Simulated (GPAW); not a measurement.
**Energy-loss spectra of Tl2S (Carlinite) at finite momentum**

What would EELS show for Tl2S (Carlinite) at finite q? The cell comes from an older database entry, whose edges can differ from later determinations, mostly by under a per cent.

Program: GPAW 26.7.0. Level of theory: DFT, PBE, plane-wave PAW (GPAW data sets), scalar-relativistic, linear-response TDDFT with the ALDA kernel, finite momentum transfer. Results are calculated unless marked as measured.

## Step 1: Starting point

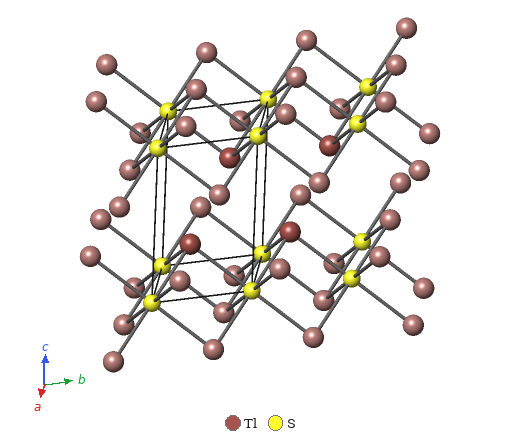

Start, viewed slightly off an axis; thallium brown, sulfur yellow. 1×2×1 cells are drawn. Some periodic images of atoms are drawn too.

Structure file:

```cif
data_structure
_symmetry_space_group_name_H-M 'P-3m1'
_symmetry_Int_Tables_number 164
_cell_length_a 4.0500
_cell_length_b 4.0500
_cell_length_c 6.0633
_cell_angle_alpha 90.000
_cell_angle_beta 90.000
_cell_angle_gamma 120.000
_cell_volume 86.13
loop_
_atom_site_label
_atom_site_type_symbol
_atom_site_symmetry_multiplicity
_atom_site_Wyckoff_symbol
_atom_site_fract_x
_atom_site_fract_y
_atom_site_fract_z
_atom_site_occupancy
Tl1 Tl 2 d 0.66667 0.33333 0.27420 1
S1 S 1 a 0.00000 0.00000 0.00000 1
```

## Step 2: Ground state

First the ground state: is it a metal or has it a gap?

This step: DFT, PBE, plane-wave PAW (GPAW data sets), scalar-relativistic, ground state (GPAW 26.7.0).

File gs.py:

```python
from ase import Atoms
from ase.dft.bandgap import bandgap
from gpaw import GPAW, PW, FermiDirac

atoms = Atoms(['Tl', 'Tl', 'S'],
              cell=[[4.049999999984, 0.000000000000, 0.000000000000],
                    [-2.024999999992, 3.507402885314, 0.000000000000],
                    [0.000000000000, 0.000000000000, 6.063333333300]],
              scaled_positions=[[0.666666666667, 0.333333333333, 0.274200000000],
                                [0.333333333333, 0.666666666667, 0.725800000000],
                                [0.000000000000, 0.000000000000, 0.000000000000]],
              pbc=[True, True, True])
atoms.calc = GPAW(mode=PW(400), xc='PBE', kpts={'size': (6, 6, 4), 'gamma': True},
                  occupations=FermiDirac(0.05), maxiter=150, txt='gs.txt')
print('energy (eV)', atoms.get_potential_energy())
print('Fermi level (eV)', atoms.calc.get_fermi_level())
print('valence electrons', atoms.calc.get_number_of_electrons())
print('gap (eV)', bandgap(atoms.calc, output=None)[0])
print('direct gap (eV)', bandgap(atoms.calc, direct=True, output=None)[0])
atoms.calc.write('gs.gpw')
```

Command:

```bash
> OMP_NUM_THREADS=1 python gs.py
```

Numbers of over 12 decimals in the logs are rounded to 6 here.

The log of the run:

```text
__  _  _
 | _ |_)|_||  |
 |__||  | ||/\| - 26.7.0

Versions:
  Python: 3.12.14
  ASE:    3.29.0
  Numpy:  2.5.5
  Scipy:  1.18.1
  Libxc:  7.0.0

Input parameters:
  mode=PW(ecut=400.0),
  kpts=MonkhorstPack(size=(6, 6, 4), gamma=True),
  maxiter=150,
  occupations=Occupations(name='fermi-dirac', width=0.05, fixmagmom=False),
  xc=XC(name='PBE')

Diagonalizing LCAO Hamiltonian
Converting LCAO to pw mode

         Tl

[...]
| band index |      eig [eV] | occ [0-2] |
|          0 |        -7.506 |     2.000 |
|        ... |               |           |
|          7 |        -5.473 |     2.000 |
|          8 |        -5.473 |     2.000 |
[...]
|         20 |        12.899 |     0.000 |
|         21 |        13.485 |     0.000 |

No gap
No difference between direct/indirect transitions

--- standard output ---
energy (eV) -9.776992
Fermi level (eV) 5.645864
valence electrons 32.0
gap (eV) 0.0
direct gap (eV) 0.0
[key lines of the parts left out:]
Converged in 9 steps
Free energy:      -9.778826
dipole moment: (-6.503963, -11.265195, -19.474418)  # |e|*Ang
```

Elapsed: 7.5 s, on 1 thread of Intel Xeon 6975P-C (Granite Rapids), shared host; peak memory 0.15 GiB.

Read-outs, printed or worked out from the files:

```
energy       : -9.777 eV
Fermi energy : 5.646 eV
electrons    : 32
```

There are states at the Fermi level within the smearing, so the occupations stay smeared.

## Step 3: Bands for the response

The response needs many more empty bands than the density does.

This step: DFT, PBE, plane-wave PAW (GPAW data sets), scalar-relativistic, bands at fixed density (GPAW 26.7.0).

File nscf.py:

```python
from ase.dft.bandgap import bandgap
from gpaw import GPAW, FermiDirac

calc = GPAW('gs.gpw').fixed_density(kpts={'size': (12, 12, 7), 'gamma': True}, nbands=63, convergence={'bands': 57},
                                    occupations=FermiDirac(0.05), txt='nscf.txt')
print('gap (eV)', bandgap(calc, output=None)[0])
print('direct gap (eV)', bandgap(calc, direct=True, output=None)[0])
print('top band over the Fermi level (eV)', min(calc.get_eigenvalues(kpt=k)[56] for k in range(len(calc.get_ibz_k_points()))) - calc.get_fermi_level())
calc.write('full.gpw', mode='all')
```

Command:

```bash
> OMP_NUM_THREADS=1 python nscf.py
```

The log of the run:

```text
Diagonalizing LCAO Hamiltonian
Converting LCAO to pw mode
convergence criteria:
- Maximum integral of absolute [eigenst]ate change: 4e-08 eV^2 / valence electron
maximum number of iterations: 150

SCF iterations
|iter     |      energy | eigst |  dens |
|iter:   1||             | +3.48 |       |
|iter:   2||             | +2.26 |       |
|iter:   3||             | +1.20 |       |
[...]
|iter:  13||             | -6.72 |       |
|iter:  14||             | -7.27 |       |
|iter:  15||             | -7.67c|       |
SCF steps: 15
  __  _  _
 | _ |_)|_||  |
 |__||  | ||/\| - 26.7.0

Versions:
  Python: 3.12.14
  ASE:    3.29.0
  Numpy:  2.5.5
  Scipy:  1.18.1
  Libxc:  7.0.0

Input parameters:
  mode=PW(ecut=400.0),
  convergence={'bands': 57},
  gpts=array([20, 20, 28]),
  kpts=MonkhorstPack(size=(12, 12, 7), gamma=True),
  maxiter=150,
  nbands=63,
  occupations=Occupations(name='fermi-dirac', width=0.05, fixmagmom=False),
  parallel={},
  xc=XC(name='PBE')

--- standard output ---
gap (eV) 0.0
direct gap (eV) 0.0
top band over the Fermi level (eV) 28.653670
```

Elapsed: 2 min, on 1 thread; peak memory 0.36 GiB.

## Step 4: Loss with ALDA

ALDA on top of RPA lets exchange and correlation respond too.

This step: DFT, PBE, plane-wave PAW (GPAW data sets), scalar-relativistic, linear-response TDDFT with the ALDA kernel, finite momentum transfer (GPAW 26.7.0).

File eels.py:

```python
import numpy as np
from gpaw.response.df import DielectricFunction

df = DielectricFunction('full.gpw', frequencies={'type': 'nonlinear', 'domega0': 0.03, 'omega2': 8},
                        ecut=80,
                        eta=0.1,
                        nbands=57,
                        txt='df.txt')
for i, q_c in enumerate([[0.0000000000, 0.2500000000, 0.0000000000], [0.0000000000, 0.5000000000, 0.0000000000]]):
    df.get_eels_spectrum(xc='ALDA', q_c=np.array(q_c), filename=f'eels_{i}.csv')
```

Command:

```bash
> OMP_NUM_THREADS=1 python eels.py
```

The log of the run:

```text
Using integrator: PointIntegrator
NonLinearFrequencyDescriptor(from 0.000 to 45.517 eV, 453 points)
Nonperiodic BCs:  [False False False]
Using integrator: PointIntegrator
NonLinearFrequencyDescriptor(from 0.000 to 45.517 eV, 453 points)
Nonperiodic BCs:  [False False False]
Using integrator: PointIntegrator

Calculating chi0 body with:
    Ground state adapter containing:
    Number of spins: 1
    Number of kpoints: 1008
    Number of irreducible kpoints: 112
    Number of completely occupied states: 15
    Number of partially occupied states: 17

    Linear response parametrization:
    q_c: [0.0, 0.25, 0.0]
    Number of frequency points: 453
    Planewave cutoff: 80.0
    Number of bands: 57
    Number of planewaves: 139
    Broadening (eta): 0.1

Integrating chi0 body.

Symmetries of q_c:
    Direct symmetries (Uq -> q): 2
    Indirect symmetries (TUq -> q): 0
In total 2 allowed symmetries.

546 groups of equivalent kpoints. 45.833333% reduction.

Integral kind: spectral function
```

Elapsed: 1.8 min, on 1 thread; peak memory 1.7 GiB.

This step gave:

```
centre of weight of the strongest loss peak in the window : 17.45 eV
```

The loss function −Im 1/ε(q,E) has structure finer than the step of the table below, so its rows give means over 2 eV, whole bins alone (the curve runs from 0 to 28.5 eV). Peaks (eV: height): q = 0.45 Å⁻¹ 10.7: 0.913, 17.9: 1.68; q = 0.90 Å⁻¹ 18.0: 1.28.

The momentum lies along (0.00, 1.00, 0.00); shown as far as the bands summed reach, 29 eV; sum at mesh points, not converged in k. Table of loss function −Im 1/ε(q,E) by energy loss; means over each step:

```tsv
energy loss (eV)	q = 0.45 Å⁻¹	q = 0.90 Å⁻¹
2	0.0334	0.0276
4	0.0876	0.105
6	0.207	0.178
8	0.352	0.296
10	0.757	0.516
12	0.749	0.491
14	0.889	0.550
16	0.946	0.788
18	1.29	1.12
20	0.771	0.920
22	0.585	0.732
24	0.570	0.673
26	0.493	0.560
```

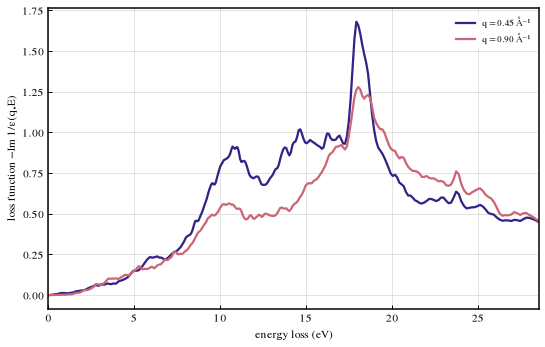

Loss function −Im 1/ε(q,E) against energy loss.

## Step 5: Loss at finite momentum

The inverse dielectric function at finite momentum is what electrons and inelastic X-rays measure.

This step: DFT, PBE, plane-wave PAW (GPAW data sets), scalar-relativistic, RPA, finite momentum transfer (GPAW 26.7.0).

File eels.py:

```python
import numpy as np
from gpaw.response.df import DielectricFunction

df = DielectricFunction('full.gpw', frequencies={'type': 'nonlinear', 'domega0': 0.03, 'omega2': 8},
                        ecut=80,
                        eta=0.1,
                        nbands=57,
                        txt='df.txt')
for i, q_c in enumerate([[0.0000000000, 0.0833333333, 0.0000000000], [0.0000000000, 0.1666666667, 0.0000000000], [0.0000000000, 0.3333333333, 0.0000000000], [0.0000000000, 0.5000000000, 0.0000000000]]):
    df.get_eels_spectrum(xc='RPA', q_c=np.array(q_c), filename=f'eels_{i}.csv')
```

Command:

```bash
> OMP_NUM_THREADS=1 python eels.py
```

The log of the run:

```text
Using integrator: PointIntegrator
NonLinearFrequencyDescriptor(from 0.000 to 45.517 eV, 453 points)
Nonperiodic BCs:  [False False False]
Using integrator: PointIntegrator
NonLinearFrequencyDescriptor(from 0.000 to 45.517 eV, 453 points)
Nonperiodic BCs:  [False False False]
Using integrator: PointIntegrator

Calculating chi0 body with:
    Ground state adapter containing:
    Number of spins: 1
    Number of kpoints: 1008
    Number of irreducible kpoints: 112
    Number of completely occupied states: 15
    Number of partially occupied states: 17

    Linear response parametrization:
    q_c: [0.0, 0.0833333333, 0.0]
    Number of frequency points: 453
    Planewave cutoff: 80.0
    Number of bands: 57
    Number of planewaves: 135
    Broadening (eta): 0.1

Integrating chi0 body.

Symmetries of q_c:
    Direct symmetries (Uq -> q): 2
    Indirect symmetries (TUq -> q): 0
In total 2 allowed symmetries.

546 groups of equivalent kpoints. 45.833333% reduction.

Integral kind: spectral function
```

It took 3.2 min on 1 thread; peak memory 0.62 GiB.

The loss function −Im 1/ε(q,E) has structure finer than the step of the table below, so its rows give means over 2.5 eV, whole bins alone (the curve runs from 0 to 28.5 eV). Peaks (eV: height): q = 0.15 Å⁻¹ 10.81: 1.36, 14.68: 1.09, 18.05: 1.50; q = 0.30 Å⁻¹ 10.52: 1.13, 14.68: 1.04, 18.05: 1.51; q = 0.60 Å⁻¹ 11.10: 0.782, 18.05: 1.45; q = 0.90 Å⁻¹ 18.62: 1.18.

The momentum lies along (0.00, 1.00, 0.00); shown as far as the bands summed reach, 29 eV; sum at mesh points, not converged in k. Table of loss function −Im 1/ε(q,E) by energy loss; means over each step:

```tsv
energy loss (eV)	q = 0.15 Å⁻¹	q = 0.30 Å⁻¹	q = 0.60 Å⁻¹	q = 0.90 Å⁻¹
2.5	0.0430	0.0434	0.0477	0.0409
5.0	0.161	0.153	0.132	0.123
7.5	0.325	0.313	0.262	0.222
10.0	0.938	0.862	0.654	0.470
12.5	0.900	0.855	0.667	0.465
15.0	0.925	0.915	0.821	0.588
17.5	1.10	1.10	1.10	0.954
20.0	0.696	0.718	0.804	0.886
22.5	0.518	0.531	0.586	0.674
25.0	0.475	0.494	0.551	0.622
```

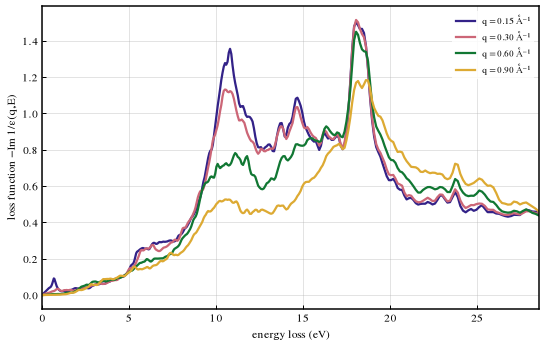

Loss function −Im 1/ε(q,E), plotted against energy loss.

## Step 6: Results

- centre of weight of the strongest loss peak in the window (loss with ALDA, q = 0.45 per Å): 17.4 eV

In words: At q = 0.45 Å⁻¹ the loss function has distinct maxima near 10.8 eV, 14.6 eV, 18.0 eV and 23.8 eV. Heights and fine structure depend on the k-mesh and the broadening typed. Spin-orbit coupling is left out although heavy atoms are present. The window ends at 29 eV, and stronger loss can lie above it. 

[Machine, clock and banner lines and Python warnings are left out of the logs.]

[Logs are printed without paths, hosts, clocks, repeated set-up lines and the standing remarks that a program may print on its own settings, such as how far it seeks lower states.]

[Hosts, paths, dates, database ids (printed as entryN), source tags and the programs' standing remarks are cut or masked in the printed files.]
